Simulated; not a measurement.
**CClF3: geometry and frequencies at several levels**

Aim: geometry and frequencies at several levels, for CClF3, with the cost of each level.

Program: an electronic-structure code. Level of theory: the levels named in each step. These are calculated values, not measurements.

**Measured values to compare with.**

NIST CCCBDB Release 22 (SRD 101), experimental dipoles reports, for the gas of CClF3: dipole moment 0.5 D.

The results are compared with them further down.

## (1) Starting point

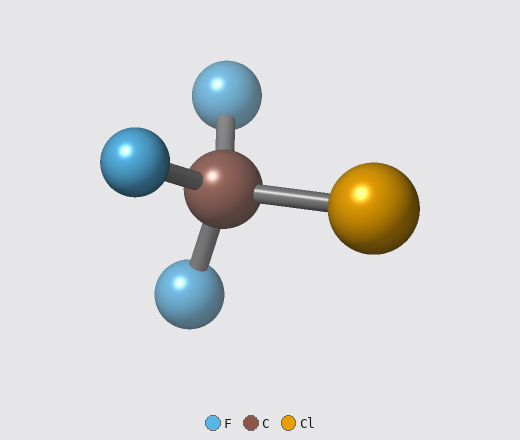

The starting structure, seen from a chosen angle (fluorine blue, carbon brown, chlorine amber).

As a file:

```xyz
5

F    -0.8458   -0.6419   -1.0330
C    -0.3469   -0.0100    0.0163
F    -0.8493    1.2131    0.0395
F    -0.7455   -0.6418    1.1076
Cl    1.4254    0.0411   -0.0667
```

## (2) A rough first relaxation, PBE-D4/def2-SVP

This run stands in another session on the same molecule. It ended at:

```xyz
5

F    -0.8439   -0.6505   -1.0479
C    -0.3534   -0.0102    0.0165
F    -0.8474    1.2304    0.0395
F    -0.7423   -0.6503    1.1223
Cl    1.4249    0.0412   -0.0667
```

## (3) Relaxation, r2SCAN-D4/def2-TZVPP

File input.yaml:

```yaml
crystal:
  periodic: [false, false, false]
  atoms:
    - { symbol: F, position_ang: [-0.84390591, -0.65048171, -1.04794719] }
    - { symbol: C, position_ang: [-0.35342147, -0.01021068, 0.01653457] }
    - { symbol: F, position_ang: [-0.84735944, 1.23041314, 0.03951461] }
    - { symbol: F, position_ang: [-0.74232576, -0.65025448, 1.12231348] }
    - { symbol: Cl, position_ang: [1.42485258, 0.04118373, -0.06669549] }
basis:
  gaussian: { orbitals: def2-TZVPP }
hamiltonian:
  xc: r2scan
  dispersion: d4
relax:
  f_tol: 0.002
  max_steps: 150
```

Run with:

```
$ dft run input.yaml --threads 4 --pin off --max-ram 10240MiB --backend cpu --events-out ev --progress --plain --runs-dir out
```

Output, cut to the lines that bear on the results:

```text
Warning: RAYON_NUM_THREADS=4 ignored (pool sized by the plan → 4); use --threads N
[...]
Functional definition: r2SCAN
[...]
942 factors; their error is unknown
[...]
mean field -21710.16071322 eV, -797.8336905356 hartree, gradient 1.0e-5 eV, S^2 0.000000; 0 other end points of the search recorded, 0 dependent functions left out
[...]
reference -21710.16071889 eV, -797.8336907436 hartree; 25, 25 occupied and 141, 141 virtual orbitals, 942 factors
relax step   1: F+E_penalty+E_count = -21710.18097481 eV  Δ(F+E_penalty+E_count) = +0.000e0 eV  max|allowed force component| = 3.980e-1 eV/Å  Δτ_max = 0.0000 Å  (30 SCF iters, accepted)
[...]
relax step   4: F+E_penalty+E_count = -21710.18854321 eV  Δ(F+E_penalty+E_count) = -2.034e-5 eV  max|allowed force component| = 1.758e-2 eV/Å  Δτ_max = 0.0005 Å  (35 SCF iters, accepted)
[...]
relax step   5: F+E_penalty+E_count = -21710.18854729 eV  Δ(F+E_penalty+E_count) = -4.085e-6 eV  max|allowed force component| = 5.712e-5 eV/Å  Δτ_max = 0.0003 Å  (34 SCF iters, accepted)
942 factors; their error is unknown
[...]
mean field -21710.16827374 eV, -797.8339683794 hartree, gradient 1.6e-5 eV, S^2 0.000000; 1 other end points of the search recorded, 0 dependent functions left out
[...]
reference -21710.16827940 eV, -797.8339685872 hartree; 25, 25 occupied and 141, 141 virtual orbitals, 942 factors
Total energy: -21710.18855295 eV, -797.8347136265 hartree
Atom 0 at    -0.841071    -0.646440    -1.041202 Å, force    -0.000022     0.000015     0.000029 eV/Å
Atom 1 at    -0.349384    -0.010090     0.016353 Å, force     0.000012    -0.000001    -0.000003 eV/Å
Atom 2 at    -0.844514     1.222547     0.039389 Å, force    -0.000022    -0.000030     0.000001 eV/Å
Atom 3 at    -0.740146    -0.646203     1.115326 Å, force    -0.000025     0.000014    -0.000024 eV/Å
Atom 4 at     1.412956     0.040836    -0.066146 Å, force     0.000057     0.000002    -0.000003 eV/Å
Dipole moment:     0.056697     0.001649    -0.002635 e Å
```

It took 20 s on 4 threads of Intel Xeon at 2.50GHz (Skylake/Cascade Lake), shared host; peak memory 0.33 GiB.

Relaxation path:

| step | energy from step 1 (eV) | largest force component (eV/Å) |
| --- | --- | --- |
| 1 | 0.0000 | 0.3980 |
| 2 | -0.0062 | 0.1909 |
| 3 | -0.0075 | 0.0432 |
| 4 | -0.0076 | 0.0176 |
| 5 | -0.0076 | 0.0001 |

Step 1 is the start.

Before: Bond lengths: F1–C2 1.336 Å, C2–F3 1.336 Å, C2–F4 1.336 Å, C2–Cl5 1.781 Å. Angles: F1–C2–F3 108.9°, F1–C2–F4 108.9°, F1–C2–Cl5 110.1°, F3–C2–F4 108.9°, F3–C2–Cl5 110.1°, F4–C2–Cl5 110.1°.

After: Bond lengths: F1–C2 1.329 Å, C2–F3 1.329 Å, C2–F4 1.329 Å, C2–Cl5 1.765 Å. Angles: F1–C2–F3 108.7°, F1–C2–F4 108.7°, F1–C2–Cl5 110.3°, F3–C2–F4 108.7°, F3–C2–Cl5 110.3°, F4–C2–Cl5 110.3°.

## (4) Frequencies, r2SCAN-D4/def2-TZVPP

File input.yaml:

```yaml
crystal:
  periodic: [false, false, false]
  atoms:
    - { symbol: F, position_ang: [-0.84107103, -0.64643992, -1.04120217] }
    - { symbol: C, position_ang: [-0.34938413, -0.01008971, 0.01635303] }
    - { symbol: F, position_ang: [-0.84451431, 1.2225472, 0.03938892] }
    - { symbol: F, position_ang: [-0.74014619, -0.64620312, 1.11532638] }
    - { symbol: Cl, position_ang: [1.41295566, 0.04083556, -0.06614619] }
basis:
  gaussian: { orbitals: def2-TZVPP }
hamiltonian:
  xc: r2scan
  dispersion: d4
phonons: {}
```

Run with:

```
$ dft run input.yaml --threads 4 --pin off --max-ram 10240MiB --backend cpu --events-out ev --progress --plain --runs-dir out
```

Output, cut to the lines that bear on the results:

```text
Warning: RAYON_NUM_THREADS=4 ignored (pool sized by the plan → 4); use --threads N
[...]
[... 1 set-up line as earlier in the session ...]
[...]
942 factors; their error is unknown
[...]
mean field -21710.16827374 eV, -797.8339683794 hartree, gradient 1.1e-5 eV, S^2 0.000000; 0 other end points of the search recorded, 0 dependent functions left out
[...]
reference -21710.16827940 eV, -797.8339685872 hartree; 25, 25 occupied and 141, 141 virtual orbitals, 942 factors
[...]
942 factors; their error is unknown
mean field -21710.16816307 eV, -797.8339643124 hartree, gradient 2.6e-6 eV, S^2 0.000000; 0 other end points of the search recorded, 0 dependent functions left out
[...]
reference -21710.16816873 eV, -797.8339645203 hartree; 25, 25 occupied and 141, 141 virtual orbitals, 942 factors
[...]
942 factors; their error is unknown
[...]
942 factors; their error is unknown
mean field -21710.16823395 eV, -797.8339669169 hartree, gradient 2.6e-6 eV, S^2 0.000000; 0 other end points of the search recorded, 0 dependent functions left out
[...]
reference -21710.16823960 eV, -797.8339671247 hartree; 25, 25 occupied and 141, 141 virtual orbitals, 942 factors
Total energy: -21710.18855295 eV, -797.8347136265 hartree
Atom 0 at    -0.841071    -0.646440    -1.041202 Å, force    -0.000022     0.000015     0.000029 eV/Å
Atom 1 at    -0.349384    -0.010090     0.016353 Å, force     0.000012    -0.000001    -0.000003 eV/Å
Atom 2 at    -0.844514     1.222547     0.039389 Å, force    -0.000022    -0.000031     0.000001 eV/Å
Atom 3 at    -0.740146    -0.646203     1.115326 Å, force    -0.000025     0.000015    -0.000025 eV/Å
Atom 4 at     1.412956     0.040836    -0.066146 Å, force     0.000057     0.000002    -0.000003 eV/Å
Dipole moment:     0.056697     0.001649    -0.002635 e Å
Vibrations: 344.25 344.29 462.46 557.11 557.13 775.74 1069.75 1194.56 1194.59 cm⁻¹, zero-point energy 0.402943 eV
```

It took 38 s on 4 threads of Intel Xeon at 2.50GHz (Skylake/Cascade Lake), shared host; peak memory 0.21 GiB.

Harmonic frequencies (cm⁻¹; negative: imaginary): 344, 344, 462, 557, 557, 776, 1070, 1195, 1195.

## (5) Relaxation, B3LYP-D4/def2-TZVPP

File input.yaml:

```yaml
crystal:
  periodic: [false, false, false]
  atoms:
    - { symbol: F, position_ang: [-0.84390591, -0.65048171, -1.04794719] }
    - { symbol: C, position_ang: [-0.35342147, -0.01021068, 0.01653457] }
    - { symbol: F, position_ang: [-0.84735944, 1.23041314, 0.03951461] }
    - { symbol: F, position_ang: [-0.74232576, -0.65025448, 1.12231348] }
    - { symbol: Cl, position_ang: [1.42485258, 0.04118373, -0.06669549] }
basis:
  gaussian: { orbitals: def2-TZVPP }
hamiltonian:
  xc: { name: B3LYP }
  dispersion: d4
relax:
  f_tol: 0.002
  max_steps: 150
```

Run with:

```
$ dft run input.yaml --threads 4 --pin off --max-ram 10240MiB --backend cpu --events-out ev --progress --plain --runs-dir out
```

Output, cut to the lines that bear on the results:

```text
Warning: RAYON_NUM_THREADS=4 ignored (pool sized by the plan → 4); use --threads N
[...]
Functional definition: B3LYP
[...]
961 factors; their error is unknown
[...]
mean field -21715.02838301 eV, -798.0125741007 hartree, gradient 2.5e-5 eV, S^2 0.000000; 0 other end points of the search recorded, 0 dependent functions left out
[...]
reference -21715.02856224 eV, -798.0125806875 hartree; 25, 25 occupied and 141, 141 virtual orbitals, 961 factors
relax step   1: F+E_penalty+E_count = -21715.17324607 eV  Δ(F+E_penalty+E_count) = +0.000e0 eV  max|allowed force component| = 3.184e-1 eV/Å  Δτ_max = 0.0000 Å  (27 SCF iters, accepted)
[...]
relax step   4: F+E_penalty+E_count = -21715.17764333 eV  Δ(F+E_penalty+E_count) = -7.954e-6 eV  max|allowed force component| = 1.052e-2 eV/Å  Δτ_max = 0.0003 Å  (34 SCF iters, accepted)
[...]
relax step   5: F+E_penalty+E_count = -21715.17764479 eV  Δ(F+E_penalty+E_count) = -1.467e-6 eV  max|allowed force component| = 1.818e-4 eV/Å  Δτ_max = 0.0002 Å  (33 SCF iters, accepted)
961 factors; their error is unknown
[...]
mean field -21715.03256210 eV, -798.0127276794 hartree, gradient 1.2e-5 eV, S^2 0.000000; 1 other end points of the search recorded, 0 dependent functions left out
[...]
reference -21715.03274091 eV, -798.0127342505 hartree; 25, 25 occupied and 141, 141 virtual orbitals, 961 factors
Total energy: -21715.17782360 eV, -798.0180659413 hartree
Atom 0 at    -0.842411    -0.647123    -1.042258 Å, force    -0.000060     0.000072     0.000131 eV/Å
Atom 1 at    -0.349847    -0.010107     0.016368 Å, force     0.000009     0.000000    -0.000001 eV/Å
Atom 2 at    -0.845849     1.223807     0.039448 Å, force    -0.000059    -0.000150     0.000003 eV/Å
Atom 3 at    -0.741372    -0.646892     1.116507 Å, force    -0.000072     0.000072    -0.000125 eV/Å
Atom 4 at     1.417319     0.040965    -0.066345 Å, force     0.000182     0.000005    -0.000009 eV/Å
Dipole moment:     0.086174     0.002491    -0.004032 e Å
```

It took 20 s on 4 threads of Intel Xeon at 2.50GHz (Skylake/Cascade Lake), shared host; peak memory 0.36 GiB.

The steps of the relaxation:

| step | E - E(step 1) (eV) | largest force component (eV/Å) |
| --- | --- | --- |
| 1 | 0.0000 | 0.3184 |
| 2 | -0.0036 | 0.1359 |
| 3 | -0.0044 | 0.0273 |
| 4 | -0.0044 | 0.0105 |
| 5 | -0.0044 | 0.0002 |

Step 1 is the start.

Before: Bond lengths: F1–C2 1.336 Å, C2–F3 1.336 Å, C2–F4 1.336 Å, C2–Cl5 1.781 Å. Angles: F1–C2–F3 108.9°, F1–C2–F4 108.9°, F1–C2–Cl5 110.1°, F3–C2–F4 108.9°, F3–C2–Cl5 110.1°, F4–C2–Cl5 110.1°.

After: Bond lengths: F1–C2 1.330 Å, C2–F3 1.330 Å, C2–F4 1.330 Å, C2–Cl5 1.770 Å. Angles: F1–C2–F3 108.7°, F1–C2–F4 108.7°, F1–C2–Cl5 110.3°, F3–C2–F4 108.7°, F3–C2–Cl5 110.3°, F4–C2–Cl5 110.3°.

## (6) Frequencies, B3LYP-D4/def2-TZVPP

File input.yaml:

```yaml
crystal:
  periodic: [false, false, false]
  atoms:
    - { symbol: F, position_ang: [-0.84241063, -0.64712279, -1.04225827] }
    - { symbol: C, position_ang: [-0.34984707, -0.01010711, 0.01636773] }
    - { symbol: F, position_ang: [-0.84584922, 1.22380697, 0.03944795] }
    - { symbol: F, position_ang: [-0.74137227, -0.64689199, 1.11650734] }
    - { symbol: Cl, position_ang: [1.41731918, 0.04096493, -0.06634476] }
basis:
  gaussian: { orbitals: def2-TZVPP }
hamiltonian:
  xc: { name: B3LYP }
  dispersion: d4
phonons: {}
```

Run with:

```
$ dft run input.yaml --threads 4 --pin off --max-ram 10240MiB --backend cpu --events-out ev --progress --plain --runs-dir out
```

Output, cut to the lines that bear on the results:

```text
Warning: RAYON_NUM_THREADS=4 ignored (pool sized by the plan → 4); use --threads N
[...]
[... 1 set-up line as earlier in the session ...]
[...]
961 factors; their error is unknown
[...]
mean field -21715.03256210 eV, -798.0127276793 hartree, gradient 2.6e-5 eV, S^2 0.000000; 0 other end points of the search recorded, 0 dependent functions left out
[...]
reference -21715.03274091 eV, -798.0127342505 hartree; 25, 25 occupied and 141, 141 virtual orbitals, 961 factors
[...]
961 factors; their error is unknown
mean field -21715.03251535 eV, -798.0127259616 hartree, gradient 1.1e-6 eV, S^2 0.000000; 0 other end points of the search recorded, 0 dependent functions left out
[...]
reference -21715.03269416 eV, -798.0127325327 hartree; 25, 25 occupied and 141, 141 virtual orbitals, 961 factors
[...]
961 factors; their error is unknown
[...]
961 factors; their error is unknown
mean field -21715.03255173 eV, -798.0127272983 hartree, gradient 1.1e-6 eV, S^2 0.000000; 0 other end points of the search recorded, 0 dependent functions left out
[...]
reference -21715.03273054 eV, -798.0127338695 hartree; 25, 25 occupied and 141, 141 virtual orbitals, 961 factors
Total energy: -21715.17782360 eV, -798.0180659413 hartree
Atom 0 at    -0.842411    -0.647123    -1.042258 Å, force    -0.000048     0.000098     0.000123 eV/Å
Atom 1 at    -0.349847    -0.010107     0.016368 Å, force     0.000009    -0.000050    -0.000000 eV/Å
Atom 2 at    -0.845849     1.223807     0.039448 Å, force    -0.000084    -0.000141     0.000004 eV/Å
Atom 3 at    -0.741372    -0.646892     1.116507 Å, force    -0.000059     0.000098    -0.000118 eV/Å
Atom 4 at     1.417319     0.040965    -0.066345 Å, force     0.000182    -0.000005    -0.000009 eV/Å
Dipole moment:     0.086174     0.002491    -0.004033 e Å
Vibrations: 341.87 341.87 458.67 554.89 554.89 773.96 1076.70 1193.94 1193.95 cm⁻¹, zero-point energy 0.402373 eV
```

Wall time 63 s (4 threads of Intel Xeon at 2.50GHz (Skylake/Cascade Lake), shared host); peak memory 0.35 GiB.

Harmonic frequencies (cm⁻¹; negative: imaginary): 342, 342, 459, 555, 555, 774, 1077, 1194, 1194.

## (7) Geometries side by side

| level | F1–C2 (Å) | C2–F3 (Å) | C2–F4 (Å) | rotational constants (MHz) | dipole (D) | highest frequency (cm⁻¹) | CPU time |
| --- | --- | --- | --- | --- | --- | --- | --- |
| r2SCAN-D4/def2-TZVPP | 1.3286 | 1.3286 | 1.3286 | 5707.4, 3300.2, 3300.2 | 0.27 | 1195 | 70 s |
| B3LYP-D4/def2-TZVPP | 1.3301 | 1.3301 | 1.3301 | 5695.6, 3286.2, 3286.2 | 0.41 | 1194 | 69 s |

Constants are for the commonest isotopes at the equilibrium geometry; times are CPU times of the relaxations.

## (8) Summary of results

| quantity | value |
| --- | --- |
| F1–C2 at B3LYP-D4/def2-TZVPP | 1.330 Å |
| C2–F3 at B3LYP-D4/def2-TZVPP | 1.330 Å |
| C2–F4 at B3LYP-D4/def2-TZVPP | 1.330 Å |
| frequencies at B3LYP-D4/def2-TZVPP | 342 to 1194 cm⁻¹ |

What this shows: The F1–C2 distance agrees within 0.002 Å over the levels. Measured dipole moment of CClF3: 0.5 D (NIST CCCBDB Release 22 (SRD 101), experimental dipoles). This calculation gives 0.41 D (-17.1 %). That is B3LYP-D4/def2-TZVPP. No mode is imaginary, so the geometry is a minimum.
